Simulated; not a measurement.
**Geometry relaxation of AsH₃**

System: AsH₃.
Method: RKS PBE0-D4/def2-TZVP.

Figures and captions count atoms from 1; the log counts them from 0 in places.

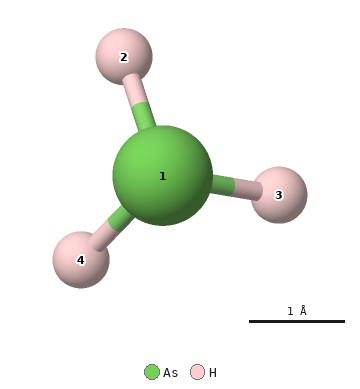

**Figure 1.** The input geometry (ball-and-stick view, seen on its broad side; atoms are numbered from 1 in the order of the input).

## Input file
```yaml
crystal:
  periodic: [false, false, false]
  atoms:
    - {symbol: As, position_ang: [0.083490, 0.489062, 2.053315]}
    - {symbol: H, position_ang: [1.135662, -0.544099, 1.680090]}
    - {symbol: H, position_ang: [-0.004111, -0.034971, 3.479610]}
    - {symbol: H, position_ang: [-1.047683, -0.416740, 1.591353]}
basis:
  gaussian: {orbitals: def2-TZVP}
hamiltonian: {xc: pbe0, dispersion: d4}
relax: {f_tol: 0.005, max_steps: 200}
```

Run on 4 threads of Arm Neoverse V2, 23 GiB of memory available, shared host.

Run as:
```bash
dft run in.yaml --threads 4 --pin off --events-out ev --progress --plain --max-ram 9574MiB
```

## The program's output
```
Functional definition: PBE0
  name "PBE0"
  cite "Adamo & Barone, J. Chem. Phys. 110, 6158 (1999) doi:10.1063/1.478522"
  cite "Perdew, Burke & Ernzerhof, Phys. Rev. Lett. 77, 3865 (1996) doi:10.1103/PhysRevLett.77.3865"
  parent pbe
  parameter a = 0.25
  parameter kappa = 0.804
  parameter beta = 0.06672455060314922
  exchange = (1 - a)*pbe_x(kappa = kappa, mu = beta*pi^2/3) + a*exact_x
  correlation = pbe_c(beta = beta)
555 factors; their error is unknown
mean field evaluation 1: about -60881.9000 eV, gradient 1.1e1 eV
mean field evaluation 2: about -60882.0539 eV, gradient 5.9e0 eV
mean field evaluation 4: about -60882.0955 eV, gradient 3.2e-1 eV
mean field evaluation 8: about -60882.3440 eV, gradient 1.4e-2 eV
mean field -60882.34395317 eV, -2237.3848727442 hartree, gradient 5.6e-6 eV, S^2 0.000000; 0 other end points of the search recorded, 0 dependent functions left out
the calculation of the forces begins
reference -60882.34397469 eV, -2237.3848735349 hartree; 18, 18 occupied and 48, 48 virtual orbitals, 555 factors
relax step   1: F+E_penalty+E_count = -60882.37103303 eV  Δ(F+E_penalty+E_count) = +0.000e0 eV  max|allowed force component| = 1.998e-2 eV/Å  Δτ_max = 0.0000 Å  (22 SCF iters, accepted)
these checks for a lower state are left out or cut short: starts, cluster_reference, orbital_swaps, neighbouring_geometries, increment
555 factors; their error is unknown
mean field evaluation 16: about -60882.0957 eV, gradient 1.2e-4 eV
mean field -60882.34396537 eV, -2237.3848731924 hartree, gradient 7.8e-6 eV, S^2 0.000000; 0 other end points of the search recorded, 0 dependent functions left out
the calculation of the forces begins
reference -60882.34398688 eV, -2237.3848739831 hartree; 18, 18 occupied and 48, 48 virtual orbitals, 555 factors
relax step   2: F+E_penalty+E_count = -60882.37104754 eV  Δ(F+E_penalty+E_count) = -1.451e-5 eV  max|allowed force component| = 4.388e-3 eV/Å  Δτ_max = 0.0022 Å  (28 SCF iters, accepted)
555 factors; their error is unknown
mean field evaluation 32: about -60882.0955 eV, gradient 3.2e-1 eV
mean field -60882.34396537 eV, -2237.3848731924 hartree, gradient 7.8e-6 eV, S^2 0.000000; 1 other end points of the search recorded, 0 dependent functions left out
the calculation of the forces begins
reference -60882.34398688 eV, -2237.3848739831 hartree; 18, 18 occupied and 48, 48 virtual orbitals, 555 factors
Total energy: -60882.37106906 eV, -2237.3858692345 hartree
Atom 0 at     0.083949     0.490467     2.052810 Å, force    -0.001103    -0.001541     0.004211 eV/Å
Atom 1 at     1.135657    -0.544260     1.680788 Å, force     0.001879    -0.000970    -0.002150 eV/Å
Atom 2 at    -0.004748    -0.035977     3.477745 Å, force     0.001507     0.003064     0.002327 eV/Å
Atom 3 at    -1.047500    -0.416978     1.593025 Å, force    -0.002283    -0.000553    -0.004388 eV/Å
Dipole moment:    -0.004642    -0.068888     0.016422 e Å
```

## Trajectory as extended XYZ (Å, eV, eV/Å), 2 frames, from step=1 to step=2
```
4
Properties=species:S:1:pos:R:3:forces:R:3 step=1 energy=-60882.37103
As    0.0835    0.4891    2.0533    0.0040   0.0200   0.0083
H     1.1357   -0.5441    1.6801    0.0053  -0.0081   0.0000
H    -0.0041   -0.0350    3.4796   -0.0016  -0.0025  -0.0095
H    -1.0477   -0.4167    1.5914   -0.0078  -0.0094   0.0013
4
Properties=species:S:1:pos:R:3:forces:R:3 step=2 energy=-60882.37105
As    0.0839    0.4905    2.0528   -0.0011  -0.0015   0.0042
H     1.1357   -0.5443    1.6808    0.0019  -0.0010  -0.0022
H    -0.0047   -0.0360    3.4777    0.0015   0.0031   0.0023
H    -1.0475   -0.4170    1.5930   -0.0023  -0.0006  -0.0044
```

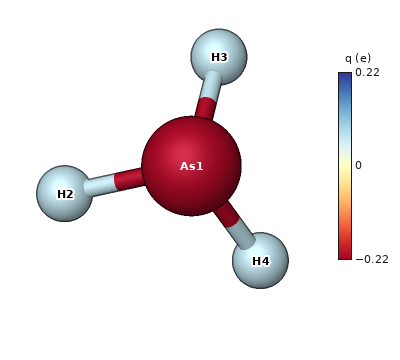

**Figure 2.** Mulliken charges, as the colour of each atom (ball-and-stick view, seen on its broad side; atoms are numbered from 1 in the order of the input; Mulliken charges depend strongly on the basis). By element: As −0.21 and H +0.07 e.

## Summary

| quantity | value |
| --- | --- |
| outcome | converged |
| total energy | −60882.3711 eV |
| mean-field energy | −60882.3440 eV |
| dispersion energy | −0.0271 eV |
| SCF solution under orbital rotations | stable |
| largest force (length of the vector) at the end | 0.005 eV/Å |
| dipole moment | 0.34 D |
| wall time | 0.85 s (CPU time 2.8 s) |
| peak memory | 0.43 GiB |
